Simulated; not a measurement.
Run report: CdSe, single-point calculation

System: CdSe (P6₃mc, 4 atoms in the cell).
Method: DFT PBE, scalar-relativistic, plane waves, PAW, no spin polarisation.

The structure derives from a Materials Project entry. It belongs to a series of runs on one base structure; here: structure listed in a database for this formula (P6_3mc, No. 186).

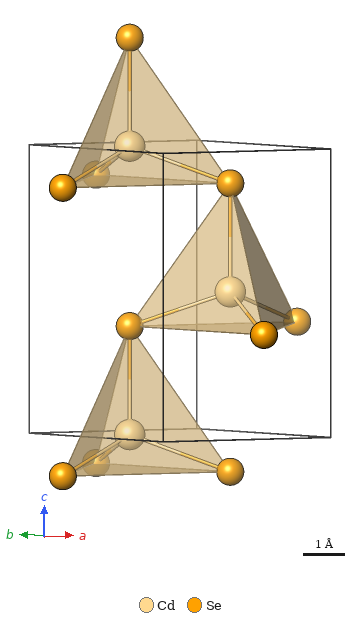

Figure 1. The input geometry (polyhedral view of the cell of the calculation, seen at an oblique angle; polyhedra are completed across the faces of the cell).

Input:
```yaml
crystal:
  lattice:
    - [4.3460853832, 0.0, 0.0]
    - [-2.1730426916, 3.7638203488, 0.0]
    - [0.0, 0.0, 7.08983988]
  atoms:
    - { symbol: Cd, position: [0.66666667, 0.33333333, 0.49995336] }
    - { symbol: Cd, position: [0.33333333, 0.66666667, 0.99995336] }
    - { symbol: Se, position: [0.66666667, 0.33333333, 0.87590664] }
    - { symbol: Se, position: [0.33333333, 0.66666667, 0.37590664] }
basis:
  ecutwfc: 420
kpoints:
  mp_grid: { grid: [6, 6, 4] }
hamiltonian:
  xc: pbe
scf:
  occupations: { method: gaussian, width: 0.1 }
  lower_state_search: "off"
output:
  forces: true
  stress: true
  eigenvalues: true
```

Hardware: 1 thread of Arm Neoverse V2, 24 GiB of memory available, shared host.

Command:
```bash
dft run input.yaml --threads 1 --pin off --max-ram 2560MiB --backend cpu --events-out ev --progress --plain --runs-dir out
```

Output:
```
Engine: dft, aarch64-unknown-linux-gnu
Pseudopotentials: kind: paw
Pseudopotential: Cd, paw, valence charge 20, recommended cutoff 420 eV (normal), Cd.paw
Pseudopotential: Se, paw, valence charge 16, recommended cutoff 420 eV (normal), Se.paw
Functional definition: PBE
  parameter kappa = 0.804
  parameter beta = 0.06672455060314922
  exchange = pbe_x(kappa = kappa, mu = beta*pi^2/3)
  correlation = pbe_c(beta = beta)
Crystal: 4 atoms, lattice volume = 115.975 Å³
Basis set: ecut = 420 eV, 2297 PW (Γ), exchange–correlation on 60×60×96 points (8 copies of the dense FFT grid, shifted against one another)
Bands: 44, of which v1, the nominal top of the filled ones, is band 36 counted from 1 (35 counted from 0)
Symmetry: 12 space group operations
Space group: P63mc (ITA 186), of the structure as read, at distance tolerance 4.9e-5 Å
k-points: 21 of 144 (time reversal used)
Non-local potential: Cd, projectors of the file, l = 0: 3, l = 1: 2, l = 2: 2, l = 3: 1
Non-local potential: Se, projectors of the file, l = 0: 2, l = 1: 2, l = 2: 3, l = 3: 1
PAW form: soft (Blöchl's): semilocal exchange-correlation on the pseudo side does not see the compensation charge
PAW one-centre angular grid: Cd, 590 points (default); XC on 64 Gauss nodes
PAW one-centre angular grid: Se, 590 points (default); XC on 64 Gauss nodes
Initial density: superposition of atomic densities (neutral atoms: chi_scale 0, normalization atom), corrected by the library's trained network
Initial wavefunctions: pseudopotential atomic-orbital guess
Functional: x = pbe(κ = 0.804, μ = 0.2195149727645171), c = pbe(β = 0.06672455060314922)
SCF iter   1: F=—  HF=-27449.572187 eV  |F-HF|=—  |Δ(HF+E_count)|=         —  Δρ=8.87e-4  dr2=1.88e-3  ethr=1.77e-3  ⟨swp⟩=6.4  Hψ=3408  notcnv=0  defer=2
preconditioner: auto → Resta (q_TF=auto, 2.520 Å⁻¹)  ε∞=4.0  [insulator: Δε(μ)=0.586 eV  Ē_g=12.016 eV  σ=0.100 eV  W_gap=1.00  n_scr=34 (ndim 8)  ℏωp=20.7 eV  f_vac=0.210  D(μ)=0.00/eV (n_scr^D=0)  ε∞_Penn≈4.0]
SCF iter   2: F=—  HF=-27449.573243 eV  |F-HF|=—  |Δ(HF+E_count)|=   1.06e-3  Δρ=5.16e-4  dr2=5.84e-4  ethr=2.61e-6  ⟨swp⟩=2.0  Hψ=1470  notcnv=0  defer=3
SCF iter   3: F=—  HF=-27449.573301 eV  |F-HF|=—  |Δ(HF+E_count)|=   5.80e-5  Δρ=2.27e-4  dr2=4.23e-5  ethr=8.11e-7  ⟨swp⟩=2.0  Hψ=1237  notcnv=0  defer=1
automatic band count: iteration 3 solves 43 bands in place of 44: the levels show a gap, and the empty bands left out lie too high to hold charge; the band table lists the bands solved (type scf.n_extra_bands for more)
SCF iter   4: F=—  HF=-27449.573286 eV  |F-HF|=—  |Δ(HF+E_count)|=   1.49e-5  Δρ=1.02e-4  dr2=1.34e-5  ethr=5.88e-8  ⟨swp⟩=2.5  Hψ=1588  notcnv=0  defer=1
SCF iter   5: F=—  HF=-27449.573304 eV  |F-HF|=—  |Δ(HF+E_count)|=   1.78e-5  Δρ=4.15e-5  dr2=3.08e-6  ethr=1.86e-8  ⟨swp⟩=2.0  Hψ=1237  notcnv=0  defer=1
SCF iter   6: F=—  HF=-27449.573306 eV  |F-HF|=—  |Δ(HF+E_count)|=   1.72e-6  Δρ=1.04e-5  dr2=1.15e-7  ethr=4.27e-9  ⟨swp⟩=2.0  Hψ=1237  notcnv=0  defer=1
SCF iter   7: F=-27449.573306 eV  HF=-27449.573306 eV  |F-HF|=7.75e-9  |Δ(HF+E_count)|=   2.90e-7  Δρ=4.52e-6  dr2=2.17e-8  ethr=1.39e-10  ⟨swp⟩=7.6  Hψ=3740  notcnv=0
SCF 1 converged in 7 iterations: F = -27449.573306 eV  dr2 = 2.17e-8
  greatest PAW one-centre occupation: 1.000 electrons in one spin orbital (limit 2), on the Cd atom at site 1 (counted from 0), in its partial waves of l = 0
```

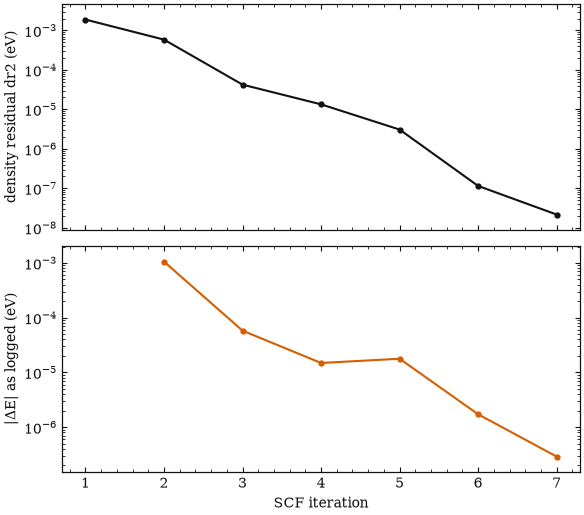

Figure 2. Convergence of the self-consistent field: density residual dr2 and size of the energy change against the SCF iteration. The residual falls at every step.

```
SCF converged after 7 iterations
Free energy (F): -27449.573306 eV
Harris-Foulkes:  -27449.573306 eV  (|F-HF|=7.75e-9)
Internal energy: -27449.573306 eV  (E = F + TS)
E sigma→0 (E₀):  -27449.573306 eV
Entropy (-TS):   -0.000000 eV (-0.000 meV/atom)
Fermi energy:    7.357467 eV
--- Per-component energies (eV) ---
  E_band       = -1805.619982
  E_kinetic    = 1246.748810
  E_local      = -12916.287740  (includes V_loc(G=0)·N_el)
  E_nonlocal   = -1124.464470
  E_hartree    = 6135.239031
  E_xc         = -561.667039
  E_vxc        = -639.279026  (∫ρ·V_xc dr)
  E_paw        = -11989.551969  (= ΣΔE_a)
  E_vpaw       = -642.829443  (= ΣTr[D̂ρ^β])
  E_aug_tail   = -0.001191  (compensation charges beyond the density's cutoff)
  E_ewald      = -8239.588738
  E_smearing   = -0.000000  (= −TS)
  E_closure    = -0.000000  (closes the sum)
  Σ components = -27449.573306   (vs F -27449.573306, Δ=0.00e0)
--- Forces (eV/Å), atoms counted from 1 ---
  atom   1  Cd    -0.00000000    -0.00000000     0.00578653
  atom   2  Cd     0.00000000     0.00000000     0.00578653
  atom   3  Se    -0.00000000     0.00000000    -0.00577246
  atom   4  Se     0.00000000     0.00000000    -0.00577246
  max |Σ_I F_I| component: 2.81e-5 eV/Å
--- Stress (GPa, compression-positive) ---
        1.238123       0.000000       0.000000
        0.000000       1.238123       0.000000
        0.000000       0.000000       1.225046
  P = ⅓ Tr σ = 1.2338 GPa (12.338 kbar)
--- Band table (eV; the first three rows and the last of 21) ---
  k-point 0: bands = ["-94.5231", "-94.5231", "-55.5923", "-55.5923", "-55.5923", "-55.5922", "-55.5922", "-55.5921", "-39.5364", "-39.5363", "-39.5356", "-39.5356", "-39.5356", "-39.5356", "-39.5327", "-39.5327", "-39.5326", "-39.5326", "-5.3803", "-5.0282", "-0.7733", "-0.7683", "-0.7683", "-0.7060", "-0.7060", "-0.4645", "-0.4645", "-0.4075", "-0.4075", "-0.1583", "2.8509", "6.3312", "6.3312", "7.0079", "7.0517", "7.0517", "7.6518", "9.2234", "12.9181", "12.9181", "13.1961", "14.0435", "14.0435"]
  k-point 1: bands = ["-94.5231", "-94.5231", "-55.5923", "-55.5922", "-55.5922", "-55.5922", "-55.5922", "-55.5921", "-39.5364", "-39.5363", "-39.5356", "-39.5356", "-39.5356", "-39.5356", "-39.5327", "-39.5327", "-39.5326", "-39.5326", "-5.3284", "-5.0790", "-0.7612", "-0.7612", "-0.7322", "-0.7172", "-0.7172", "-0.4544", "-0.4544", "-0.4140", "-0.4140", "-0.3269", "3.3380", "5.8423", "6.4292", "6.4292", "6.9377", "6.9377", "8.6980", "9.3116", "12.7692", "13.0064", "13.0064", "13.7706", "13.7706"]
  k-point 2: bands = ["-94.5231", "-94.5231", "-55.5922", "-55.5922", "-55.5922", "-55.5922", "-55.5922", "-55.5922", "-39.5364", "-39.5364", "-39.5356", "-39.5356", "-39.5356", "-39.5356", "-39.5327", "-39.5327", "-39.5327", "-39.5327", "-5.2032", "-5.2032", "-0.7413", "-0.7413", "-0.7413", "-0.7413", "-0.5850", "-0.5850", "-0.4325", "-0.4325", "-0.4325", "-0.4325", "4.4699", "4.4699", "6.6755", "6.6755", "6.6755", "6.6755", "9.3654", "9.3654", "12.8491", "12.8491", "13.3079", "13.3079", "13.3079"]
  k-point 20: bands = ["-94.5231", "-94.5231", "-55.5924", "-55.5924", "-55.5923", "-55.5923", "-55.5922", "-55.5922", "-39.5363", "-39.5363", "-39.5356", "-39.5356", "-39.5356", "-39.5356", "-39.5326", "-39.5326", "-39.5326", "-39.5326", "-4.9443", "-4.9443", "-0.6332", "-0.6332", "-0.6243", "-0.6243", "-0.4602", "-0.4602", "-0.4546", "-0.4546", "-0.0446", "-0.0446", "3.0917", "3.0917", "4.7436", "4.7436", "5.9910", "5.9910", "10.7641", "10.7641", "12.8648", "12.8648", "13.2199", "13.2199", "15.7513"]
```

Key numbers:

| quantity | value |
| --- | --- |
| outcome | converged |
| space group (tolerance 0.01 Å) | P6₃mc (186) |
| electrons treated | 72 |
| free energy | −27449.5733 eV |
| Fermi energy | 7.357 eV |
| gap on the k-point mesh | 0.60 eV |
| pressure | 1.23 GPa |
| largest force (length of the vector) | 0.006 eV/Å |
| wall time | 7.3 s |
| peak memory | 0.36 GiB |
